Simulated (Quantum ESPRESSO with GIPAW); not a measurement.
# Parts of the ¹³C shielding in Mg₂C₃

Mg₂C₃, monoclinic, space group C2/m (No. 12). Shieldings were computed by the GIPAW method with PBE in Quantum ESPRESSO, after the atoms had been relaxed in the given cell. The method adds up four parts: the currents of the core electrons, of the valence electrons as smooth waves, and two corrections for what these waves miss close to the nucleus, one diamagnetic and one paramagnetic.

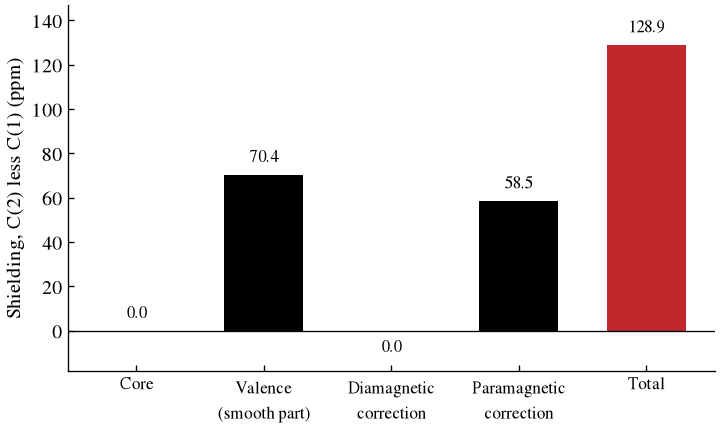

| site | neighbours | core | valence | diamagnetic corr. | paramagnetic corr. | shielding (ppm) |
| --- | --- | --- | --- | --- | --- | --- |
| C(1) | two C at 1.33 Å | 200.5 | −95.8 | 4.6 | −140.5 | −31.2 |
| C(2) | one C at 1.33 Å | 200.5 | −25.3 | 4.5 | −82.0 | 97.7 |

C(2) is shielded by 128.9 ppm more than C(1). The largest parts of the difference are 70.4 ppm from the smooth valence part and 58.5 ppm from the paramagnetic correction. The core, though it shields strongly, is taken from the free atom and drops out of the difference.

Wall times in the study that this comes from, which may hold more runs than are used here (PBE, Mg2C3, 5 atoms, k-mesh 8×8×6, cutoff 65 Ry), all on 4 MPI ranks of Arm Neoverse V1, shared host:

| program | run | wall time |
| --- | --- | --- |
| Quantum ESPRESSO's pw.x | SCF | 40 s |
| Quantum ESPRESSO's gipaw.x | NMR shieldings | 17 min |

Each time is that of one step. Some steps read the files of earlier runs, which need not all be listed here.

[This study's Quantum ESPRESSO runs used a patched development version (8.0dev).]
